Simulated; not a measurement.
## RbBr (Fm-3m): from the cell to its phonons

How does RbBr (Fm-3m) vibrate, and is this structure a minimum?

Calculated with an electronic-structure code; DFT LDA, scalar-relativistic, plane waves, norm-conserving pseudopotentials.

The database entry behind the starting cell differs from later determinations by our own check (about 0.5 % short), so it need not match the best structure at ambient conditions.

### Step 1. Set-up

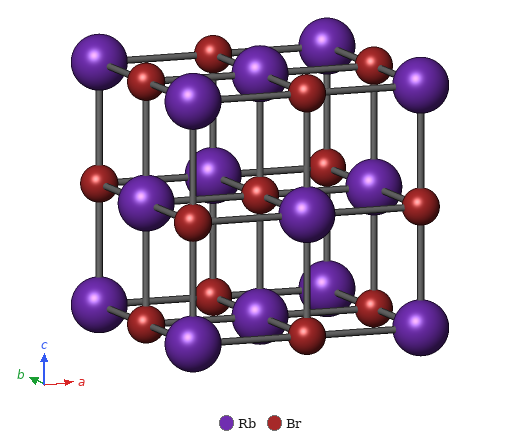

Start, viewed slightly off an axis; rubidium purple, bromine red. This picture shows the conventional cell, with its axes. Some periodic images of atoms are drawn too.

### Step 2. Relaxation

Harmonic phonons are second derivatives at a point where the forces vanish, and they are wanted at zero stress, so atoms and cell are relaxed first.

input.yaml reads:

```yaml
crystal:
  lattice:
    - [0.0, 3.427, 3.427]
    - [3.427, 0.0, 3.427]
    - [3.427, 3.427, 0.0]
  atoms:
    - { symbol: Rb, position: [0.0, 0.0, 0.0] }
    - { symbol: Br, position: [0.5, 0.5, 0.5] }
kpoints:
  mp_grid: { grid: [6, 6, 6] }
hamiltonian:
  xc: lda
  pseudopotentials: { kind: nc }
scf:
  occupations: { method: gaussian, width: 0.02 }
output:
  forces: true
  stress: true
  eigenvalues: true
  write_density: true
  write_potential: true
  elf: true
  volumetric_format: npy
relax:
  adjacent_minimum: "off"
  f_tol: 0.005
  max_steps: 80
  cell: { stress_tol: 0.05 }
```

Started as:

```console
> dft run input.yaml --threads 4 --pin off --max-ram 10240MiB --backend cpu --events-out ev --progress --plain --runs-dir out
```

Numbers of over 12 decimals in the logs are rounded to 6 here.

Output:

```text
Engine: dft, aarch64-unknown-linux-gnu
Pseudopotentials: kind: nc
Pseudopotential: Rb, nc, valence charge 9, recommended cutoff 571.439111 eV (normal), Rb.nc.paw (PseudoDojo's, or run here from an input of PseudoDojo's: the run reads no file of this project's for it)
Pseudopotential: Br, nc, valence charge 7, recommended cutoff 598.650497 eV (normal), Br.nc.paw (PseudoDojo's, or run here from an input of PseudoDojo's: the run reads no file of this project's for it)
Functional definition: SPW92
  exchange = slater_x
  correlation = pw_c
Crystal: 2 atoms, lattice volume = 80.496 Å³
Basis set: ecut = 598.650497 eV, 2685 PW (Γ)
Bands: 12, of which v1, the nominal top of the filled ones, is band 8 counted from 1 (7 counted from 0)
Symmetry: 48 space group operations
Space group: Fm-3m (ITA 225), of the structure as read, at distance tolerance 4.3e-5 Å
k-points: 16 of 216
Non-local potential: Rb, projectors of the file, l = 0: 2, l = 1: 2, l = 2: 2
Non-local potential: Br, projectors of the file, l = 0: 2, l = 1: 2, l = 2: 2
Initial density: superposition of atomic densities (chi_scale 0.1, normalization cell, long waves kept (reshape's long-wave potential 0.00 eV rms))
Initial wavefunctions: pseudopotential atomic-orbital guess
Functional: x = slater, c = lda
SCF iter   1: F=—  HF=-1171.211050 eV  |F-HF|=—  |Δ(HF+E_count)|=         —  Δρ=2.92e-2  dr2=1.34e0  ethr=3.10e-3  ⟨swp⟩=7.3  Hψ=1469  notcnv=0
preconditioner: auto → none  [insulator: Δε(μ)=3.037 eV  Ē_g=13.090 eV  σ=0.020 eV  W_gap=1.00  n_scr=14 (ndim 8)  ℏωp=15.5 eV  f_vac=0.000  D(μ)=0.00/eV (n_scr^D=0)  ε∞_Penn≈2.4]
SCF iter   2: F=—  HF=-1170.629240 eV  |F-HF|=—  |Δ(HF+E_count)|=   5.82e-1  Δρ=6.84e-3  dr2=7.00e-2  ethr=3.10e-3  ⟨swp⟩=3.0  Hψ=562  notcnv=0
SCF iter   3: F=—  HF=-1170.613609 eV  |F-HF|=—  |Δ(HF+E_count)|=   1.56e-2  Δρ=2.90e-3  dr2=8.41e-3  ethr=4.37e-4  ⟨swp⟩=2.2  Hψ=319  notcnv=0
SCF iter   4: F=—  HF=-1170.613445 eV  |F-HF|=—  |Δ(HF+E_count)|=   1.64e-4  Δρ=8.93e-4  dr2=1.10e-3  ethr=5.26e-5  ⟨swp⟩=2.4  Hψ=264  notcnv=0
SCF iter   5: F=—  HF=-1170.613487 eV  |F-HF|=—  |Δ(HF+E_count)|=   4.27e-5  Δρ=1.09e-4  dr2=1.59e-5  ethr=6.89e-6  ⟨swp⟩=2.7  Hψ=323  notcnv=0
SCF iter   6: F=—  HF=-1170.613497 eV  |F-HF|=—  |Δ(HF+E_count)|=   9.44e-6  Δρ=2.39e-5  dr2=6.31e-7  ethr=9.93e-8  ⟨swp⟩=2.4  Hψ=301  notcnv=0
SCF iter   7: F=-1170.613497 eV  HF=-1170.613497 eV  |F-HF|=8.76e-9  |Δ(HF+E_count)|=   2.76e-7  Δρ=3.44e-6  dr2=1.15e-8  ethr=6.25e-10  ⟨swp⟩=12.5  Hψ=1700  notcnv=0
SCF 1 converged in 7 iterations: F = -1170.613497 eV  dr2 = 1.15e-8
relax step   1: F+E_penalty+E_count = -1170.61349655 eV  Δ(F+E_penalty+E_count) = +0.000e0 eV  max|allowed force component| = 8.135e-30 eV/Å  Δτ_max = 0.0000 Å  P = -1.232 GPa  Ω = 80.496 Å³  (7 SCF iters, dr2 threshold 1.00e-7 eV, accepted)
Crystal: 2 atoms, lattice volume = 77.393 Å³
Basis set: ecut = 598.650497 eV, 2637 PW (Γ)
Initial density: handed on by an earlier stage of this run
Initial wavefunctions: those handed on with the density
iter 1 solved again at ethr=6.95e-6 eV; its pass at ethr=3.10e-3 eV (dr2=1.11e-3 eV) is discarded
SCF iter   1: F=—  HF=-1170.633592 eV  |F-HF|=—  |Δ(HF+E_count)|=         —  Δρ=7.18e-4  dr2=1.07e-3  ethr=6.95e-6  ⟨swp⟩=2.6  Hψ=1727  notcnv=0
preconditioner: auto → none  [insulator: Δε(μ)=4.014 eV  Ē_g=13.143 eV  σ=0.020 eV  W_gap=1.00  n_scr=14 (ndim 8)  ℏωp=15.8 eV  f_vac=0.051  D(μ)=0.00/eV (n_scr^D=0)  ε∞_Penn≈2.4]
SCF iter   2: F=—  HF=-1170.633155 eV  |F-HF|=—  |Δ(HF+E_count)|=   4.37e-4  Δρ=3.51e-4  dr2=9.93e-5  ethr=6.67e-6  ⟨swp⟩=2.7  Hψ=339  notcnv=0
SCF iter   3: F=—  HF=-1170.633136 eV  |F-HF|=—  |Δ(HF+E_count)|=   1.82e-5  Δρ=1.40e-4  dr2=1.54e-5  ethr=6.21e-7  ⟨swp⟩=2.2  Hψ=293  notcnv=0
SCF iter   4: F=—  HF=-1170.633135 eV  |F-HF|=—  |Δ(HF+E_count)|=   1.35e-6  Δρ=1.39e-5  dr2=2.60e-7  ethr=9.64e-8  ⟨swp⟩=1.9  Hψ=297  notcnv=0
SCF iter   5: F=-1170.633135 eV  HF=-1170.633135 eV  |F-HF|=4.06e-9  |Δ(HF+E_count)|=   3.22e-8  Δρ=3.28e-6  dr2=6.80e-9  ethr=1.25e-9  ⟨swp⟩=11.1  Hψ=1485  notcnv=0
SCF 2 converged in 5 iterations: F = -1170.633135 eV  dr2 = 6.80e-9
relax step   2: F+E_penalty+E_count = -1170.63313516 eV  Δ(F+E_penalty+E_count) = -1.964e-2 eV  max|allowed force component| = 4.063e-29 eV/Å  Δτ_max = 0.0000 Å  P = -0.696 GPa  Ω = 77.393 Å³  energy of the carried Pulay correction = +7.671e-4 eV  (5 SCF iters, dr2 threshold 2.00e-7 eV, accepted)
Crystal: 2 atoms, lattice volume = 73.700 Å³
Basis set: ecut = 598.650497 eV, 2445 PW (Γ)
iter 1 solved again at ethr=8.25e-6 eV; its pass at ethr=3.10e-3 eV (dr2=1.32e-3 eV) is discarded
SCF iter   1: F=—  HF=-1170.641617 eV  |F-HF|=—  |Δ(HF+E_count)|=         —  Δρ=8.59e-4  dr2=1.42e-3  ethr=8.25e-6  ⟨swp⟩=2.2  Hψ=1712  notcnv=0
preconditioner: auto → none  [insulator: Δε(μ)=4.138 eV  Ē_g=13.249 eV  σ=0.020 eV  W_gap=1.00  n_scr=14 (ndim 8)  ℏωp=16.2 eV  f_vac=0.039  D(μ)=0.00/eV (n_scr^D=0)  ε∞_Penn≈2.5]
SCF iter   2: F=—  HF=-1170.641041 eV  |F-HF|=—  |Δ(HF+E_count)|=   5.76e-4  Δρ=4.28e-4  dr2=1.39e-4  ethr=8.25e-6  ⟨swp⟩=3.0  Hψ=377  notcnv=0
SCF iter   3: F=—  HF=-1170.641018 eV  |F-HF|=—  |Δ(HF+E_count)|=   2.35e-5  Δρ=1.71e-4  dr2=2.15e-5  ethr=8.67e-7  ⟨swp⟩=2.2  Hψ=297  notcnv=0
SCF iter   4: F=—  HF=-1170.641016 eV  |F-HF|=—  |Δ(HF+E_count)|=   1.82e-6  Δρ=1.55e-5  dr2=3.08e-7  ethr=1.34e-7  ⟨swp⟩=1.8  Hψ=281  notcnv=0
SCF iter   5: F=-1170.641016 eV  HF=-1170.641016 eV  |F-HF|=4.62e-9  |Δ(HF+E_count)|=   5.87e-8  Δρ=3.99e-6  dr2=9.56e-9  ethr=1.25e-9  ⟨swp⟩=11.2  Hψ=1529  notcnv=0
SCF 3 converged in 5 iterations: F = -1170.641016 eV  dr2 = 9.56e-9
relax step   3: F+E_penalty+E_count = -1170.64101585 eV  Δ(F+E_penalty+E_count) = -7.881e-3 eV  max|allowed force component| = 5.407e-30 eV/Å  Δτ_max = 0.0000 Å  P = +0.136 GPa  Ω = 73.700 Å³  energy of the carried Pulay correction = +1.721e-3 eV  (5 SCF iters, dr2 threshold 2.00e-7 eV, accepted)
[...]
relax step   4: F+E_penalty+E_count = -1170.64108649 eV  Δ(F+E_penalty+E_count) = -7.064e-5 eV  max|allowed force component| = 5.596e-30 eV/Å  Δτ_max = 0.0000 Å  P = -0.011 GPa  Ω = 74.278 Å³  energy of the carried Pulay correction = +1.568e-3 eV  (4 SCF iters, dr2 threshold 4.61e-8 eV, accepted)
Initial wavefunctions: pseudopotential atomic-orbital guess (no wavefunctions were taken with the density)
iter 1 solved again at ethr=1.43e-6 eV; its pass at ethr=3.10e-3 eV (dr2=2.28e-4 eV) is discarded
SCF iter   1: F=—  HF=-1170.640222 eV  |F-HF|=—  |Δ(HF+E_count)|=         —  Δρ=7.78e-5  dr2=3.17e-7  ethr=1.43e-6  ⟨swp⟩=3.4  Hψ=2046  notcnv=0
eigensolver tolerance schedule: the retry pair's looser diagonalisation over-reported the residual by 719.07 of it (diagonalisation noise at 0.50 of the residual, at the tolerance the schedule requests for it); recorded, not acted on — ethr = c·dr2/N_el stays at c = 1.0e-1
preconditioner: auto → none  [insulator: Δε(μ)=4.152 eV  Ē_g=13.234 eV  σ=0.020 eV  W_gap=1.00  n_scr=14 (ndim 8)  ℏωp=16.1 eV  f_vac=0.042  D(μ)=0.00/eV (n_scr^D=0)  ε∞_Penn≈2.5]
SCF iter   2: F=—  HF=-1170.640221 eV  |F-HF|=—  |Δ(HF+E_count)|=   1.29e-6  Δρ=3.88e-5  dr2=7.94e-8  ethr=1.98e-9  ⟨swp⟩=2.9  Hψ=371  notcnv=0
SCF iter   3: F=—  HF=-1170.640221 eV  |F-HF|=—  |Δ(HF+E_count)|=   2.02e-7  Δρ=3.56e-6  dr2=1.53e-8  ethr=4.96e-10  ⟨swp⟩=2.0  Hψ=248  notcnv=0
SCF iter   4: F=—  HF=-1170.640221 eV  |F-HF|=—  |Δ(HF+E_count)|=   5.53e-9  Δρ=1.09e-6  dr2=7.83e-10  ethr=9.54e-11  ⟨swp⟩=2.1  Hψ=295  notcnv=0
SCF iter   5: F=—  HF=-1170.640221 eV  |F-HF|=—  |Δ(HF+E_count)|=  1.44e-10  Δρ=3.25e-7  dr2=1.38e-10  ethr=4.90e-12  ⟨swp⟩=2.1  Hψ=305  notcnv=0
SCF iter   6: F=-1170.640221 eV  HF=-1170.640221 eV  |F-HF|=6.14e-12  |Δ(HF+E_count)|=  4.59e-11  Δρ=7.63e-8  dr2=8.00e-12  ethr=1.00e-12  ⟨swp⟩=5.0  Hψ=933  notcnv=0
SCF 5 converged in 6 iterations: F = -1170.640221 eV  dr2 = 8.00e-12
relax step   5: F+E_penalty+E_count = -1170.64022084 eV  Δ(F+E_penalty+E_count) = +8.657e-4 eV  max|allowed force component| = 6.385e-30 eV/Å  Δτ_max = 0.0000 Å  P = -0.043 GPa  Ω = 74.278 Å³  stress off target by 4.30e-2 GPa  SCF on the basis re-selected at this cell (its energy is not comparable with the rows above)  (6 SCF iters)
basis re-selected at this cell: Δ(F+E_penalty+E_count) = +8.657e-4 eV, ΔP = -0.032 GPa vs the last step (what re-selecting the basis moved, of the pressure what is left beyond the Pulay correction that the steps carried, after the strain that the cell walked since its last selection, with what the two solves' SCF thresholds leave and, on support functions, any second-order correction that the steps lacked; it is no m [...]
SCF converged after 6 iterations
Free energy (F): -1170.640221 eV
Harris-Foulkes:  -1170.640221 eV  (|F-HF|=6.14e-12)
Internal energy: -1170.640221 eV  (E = F + TS)
E sigma→0 (E₀):  -1170.640221 eV
Fermi energy:    3.628604 eV
--- Per-component energies (eV) ---
  E_band       = -101.077998
  E_kinetic    = 318.738255
  E_local      = -584.262297  (includes V_loc(G=0)·N_el)
  E_nonlocal   = 30.101105
  E_hartree    = 189.153017
  E_xc         = -333.111224
  E_vxc        = -243.961126  (∫ρ·V_xc dr)
  E_ewald      = -791.259077
  E_smearing   = -0.000000  (= −TS)
  E_closure    = -0.000000  (closes the sum)
  Σ components = -1170.640221   (vs F -1170.640221, Δ=0.00e0)
--- Forces (eV/Å), atoms counted from 1 ---
  atom   1  Rb    -0.00000000     0.00000000     0.00000000
  atom   2  Br     0.00000000    -0.00000000     0.00000000
  max |Σ_I F_I| component: 1.25e-29 eV/Å
--- Stress (GPa, compression-positive) ---
       -0.043023      -0.000000      -0.000000
       -0.000000      -0.043023      -0.000000
       -0.000000      -0.000000      -0.043023
  P = ⅓ Tr σ = -0.0430 GPa (-0.430 kbar)
--- Band table (eV; the first three rows and the last of 16) ---
  k-point 0: bands = [... 4 lower, -6.7292, 1.5527, 1.5527, 1.5527, 5.7044, 8.6024, 8.6024, 8.6024]
  k-point 1: bands = [... 4 lower, -6.7125, 1.1696, 1.4296, 1.4296, 6.4282, 8.4548, 8.9613, 8.9613]
  k-point 2: bands = [... 4 lower, -6.6793, 0.5860, 1.2031, 1.2031, 7.7129, 8.7174, 9.9633, 9.9633]
  k-point 15: bands = [... 4 lower, -6.7353, 1.0473, 1.0966, 1.2630, 7.5496, 9.4210, 9.4557, 10.5935]
--- Relaxed structure (4 steps of the walk, 4 accepted, 1 SCFs on fresh bases) ---
  F+E_penalty+E_count = -1170.64022084 eV   max|allowed force component| = 6.385e-30 eV/Å   (the final SCF, on the basis selected at the relaxed cell)
  cell:  # Å, volume = 74.2784 Å³
    - [0, 3.336396, 3.336396]
    - [3.336396, 0, 3.336396]
    - [3.336396, 3.336396, 0]
  atoms:
    - { symbol: Rb, position: [0, 0, 0] }
    - { symbol: Br, position: [0.5, 0.5, 0.5] }
```

Run time: 1.9 s. Hardware: 4 threads of Arm Neoverse V2, shared host; peak memory 0.36 GiB.

Relaxation path:

```csv
step,energy less that of the first step (eV),largest force component (eV/Å),pressure (GPa),volume (Å³)
1,0.0000,0.0000,-1.23,80.50
2,-0.0196,0.0000,-0.70,77.39
3,-0.0275,0.0000,0.14,73.70
4,-0.0276,0.0000,-0.01,74.28
5*,-0.0267,0.0000,-0.04,74.28
```

Relaxation steps marked * repeat the geometry before them on a plane-wave basis chosen anew for their cell, so energy and pressure can jump there.

The run keeps the 48 symmetry operations that it works with, so distortions that break them were not tested.

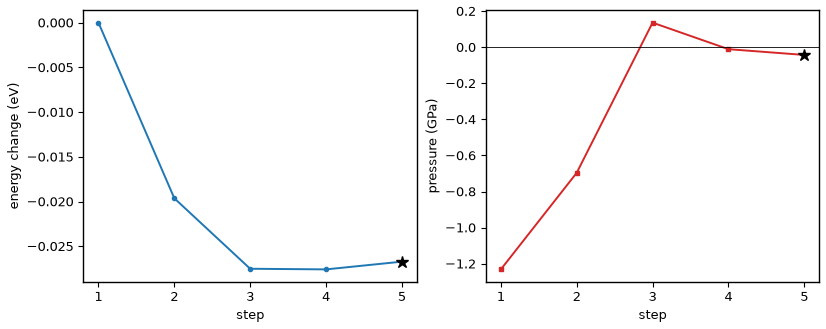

Energy and pressure along the relaxation. Stars mark steps on a basis chosen anew.

```csv
"conventional cell, symmetrised",before,after,change
a (Å),6.854,6.673,-2.6 %
b (Å),6.854,6.673,-2.6 %
c (Å),6.854,6.673,-2.6 %
volume (Å³/atom),40.25,37.14,-7.7 %
```

The relaxed structure:

```cif
data_structure
_symmetry_space_group_name_H-M 'P 1'
_symmetry_Int_Tables_number 1
_cell_length_a 4.7184
_cell_length_b 4.7184
_cell_length_c 4.7184
_cell_angle_alpha 60.000
_cell_angle_beta 60.000
_cell_angle_gamma 60.000
_cell_volume 74.28
loop_
_atom_site_label
_atom_site_type_symbol
_atom_site_fract_x
_atom_site_fract_y
_atom_site_fract_z
_atom_site_occupancy
Rb1 Rb 0.00000 0.00000 0.00000 1
Br2 Br 0.50000 0.50000 0.50000 1
```

Numbers from this step:

* pressure: -0.04302 GPa
* gap on the k-mesh: 4.152 eV
* volume per atom: 37.14 Å³
* direct gap on mesh: 4.152 eV

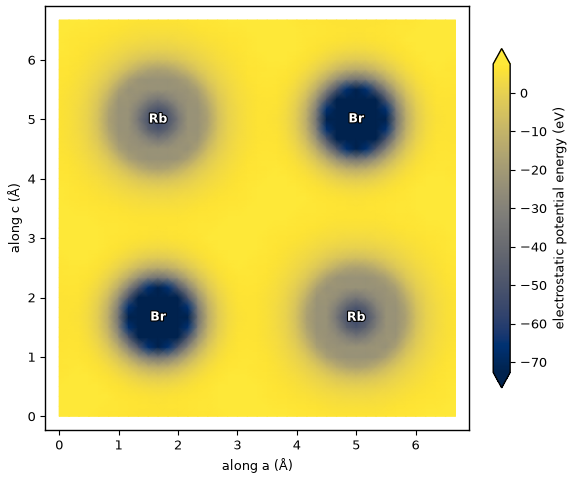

Electrostatic potential energy in the ac plane of the conventional cell at fractional y = 0.000, with atoms of Rb and Br within 0.2 Å of it. With pseudopotentials it is smooth inside the atoms' cores, unlike the true potential. The map starts off the cell's origin, so that atoms lie inside it.

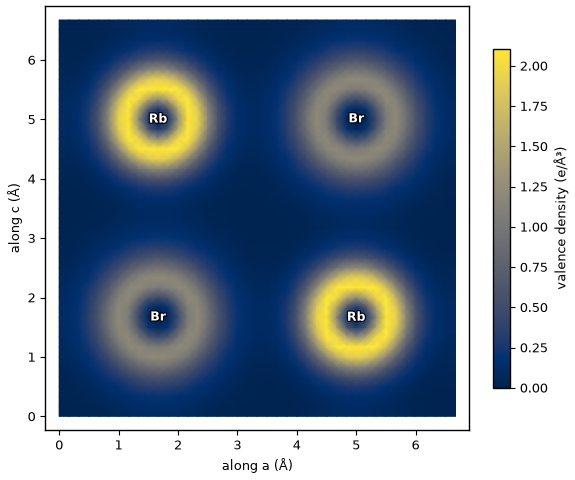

Valence density in the ac plane of the conventional cell at fractional y = 0.000, with atoms of Rb and Br within 0.2 Å of it. It is the smooth field of the valence electrons, not physical close to the nuclei. The map starts off the cell's origin, so that atoms lie inside it.

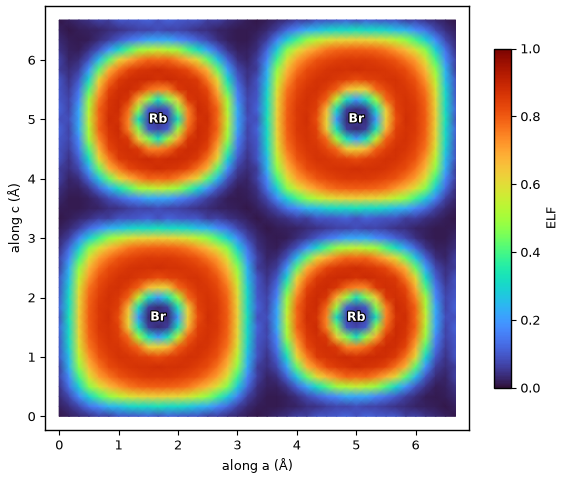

ELF in the ac plane of the conventional cell at fractional y = 0.000, with atoms of Rb and Br within 0.2 Å of it. It is the smooth field of the valence electrons, not physical close to the nuclei. The map starts off the cell's origin, so that atoms lie inside it.

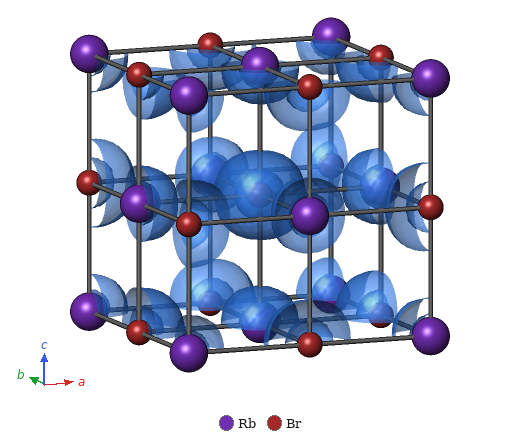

Surface of ELF = 0.81.

In this step the volume went from 40.25 to 37.14 Å³/atom.

### Step 3. Relaxing to small forces for the phonons

Phonons need a cell at rest on their own settings, so the relaxation is repeated with tight tolerances on forces and stress on the k mesh and occupations of the first response run.

input.yaml reads:

```yaml
crystal:
  lattice:
    - [0.0, 3.3363955831, 3.3363955831]
    - [3.3363955831, 0.0, 3.3363955831]
    - [3.3363955831, 3.3363955831, 0.0]
  atoms:
    - { symbol: Rb, position: [0.0, 0.0, 0.0] }
    - { symbol: Br, position: [0.5, 0.5, 0.5] }
kpoints:
  mp_grid: { grid: [8, 8, 8] }
hamiltonian:
  xc: lda
  pseudopotentials: { kind: nc }
scf:
  occupations: { method: fixed }
output:
  forces: true
  stress: true
  eigenvalues: true
relax:
  adjacent_minimum: "off"
  f_tol: 0.001
  max_steps: 60
  cell: { stress_tol: 0.01 }
```

Output:

```text
[...]
Crystal: 2 atoms, lattice volume = 74.278 Å³
Basis set: ecut = 598.650497 eV, 2445 PW (Γ)
Bands: 12, of which v1, the nominal top of the filled ones, is band 8 counted from 1 (7 counted from 0)
Symmetry: 48 space group operations
[...]
k-points: 29 of 512
[...]
k-point 28: bands = [... 4 lower, -6.6802, 0.9558, 1.1859, 1.1859, 8.4318, 8.4318, 9.8855, 10.2818]
--- Relaxed structure (3 steps of the walk, 3 accepted, 1 SCFs on fresh bases) ---
[...]
cell:  # Å, volume = 74.1093 Å³
    - [0, 3.333861, 3.333861]
    - [3.333861, 0, 3.333861]
    - [3.333861, 3.333861, 0]
  atoms:
    - { symbol: Rb, position: [0, 0, 0] }
    - { symbol: Br, position: [0.500000, 0.500000, 0.500000] }
[key lines of the parts left out:]
SCF converged after 9 iterations
Free energy (F): -1170.640232 eV
Fermi energy:    1.569984 eV
P = ⅓ Tr σ = -0.0015 GPa (-0.015 kbar)
```

Elapsed: 2.1 s, on 4 threads; peak memory 0.38 GiB.

Little changed from the start: no atom moved by 0.005 Å and no cell edge by 0.1 %.

Numbers from this step:

| Item | Value |
| --- | --- |
| pressure | -0.001485 GPa |
| gap on the k-mesh | 4.158 eV |
| volume per atom | 37.05 Å³ |
| direct gap on mesh | 4.158 eV |

The forces vanish by symmetry and the pressure is -0.001 GPa, within the tolerances set. The cell now holds 37.05 Å³/atom.

(Part 1 of 2 ends here.)

[Logs are printed without paths, hosts, clocks, repeated set-up lines and the standing remarks that a program may print on its own settings, such as how far it seeks lower states.]

[Hosts, paths, dates, database ids (printed as entryN), source tags and the programs' standing remarks are cut or masked in the printed files.]
